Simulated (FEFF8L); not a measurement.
# EXAFS of DyFe₂Ge₂ at the Fe K edge at several temperatures

DyFe₂Ge₂, tetragonal, space group I4/mmm (No. 139), with a = 3.957 Å and c = 10.449 Å. The EXAFS of the Fe atoms was computed with FEFF from the structure: scattering paths within 5.5 Å, amplitude factor 1. Left: the oscillations, weighted by k². Right: the size of their Fourier transform over k from 3 to 11.5 1/Å. The nearest neighbours are four Ge at 2.40 Å, four Fe at 2.80 Å, four Dy at 3.28 Å and four Fe at 3.96 Å.

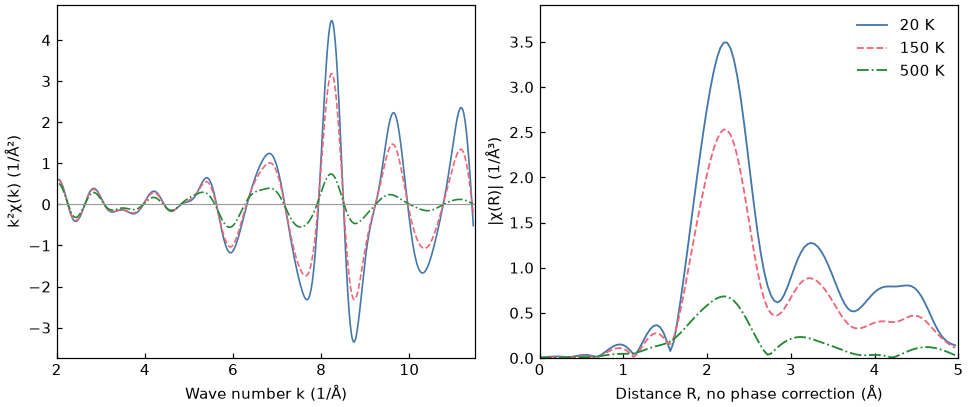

From 20 to 500 K the oscillations between 8 and 12 1/Å shrink to 13 % of their size, and the transform's peak at 2.22 Å, the highest at 20 K, to 20 %. The thermal motion of the atoms smears the distances, which damps the signal more the larger k is. Its size comes from a correlated Debye model with an assumed Debye temperature of 290 K, not from measured or computed vibrations. One Debye temperature serves for all pairs, so stiff bonds are damped too much and soft ones too little. The atoms keep the same mean places at all temperatures: expansion and changes of structure are left out.

Run times and hardware (FEFF8L, DyFe2Ge2, core hole full), all on 1 thread of Arm Neoverse N1, shared host:

| run | runs | wall time |
| --- | --- | --- |
| EXAFS paths | 1 | 29 s |
| EXAFS from stored paths | 2 | 0.15 to 0.17 s each |

Each time is that of one step. Some steps read the files of earlier runs, which need not all be listed here.
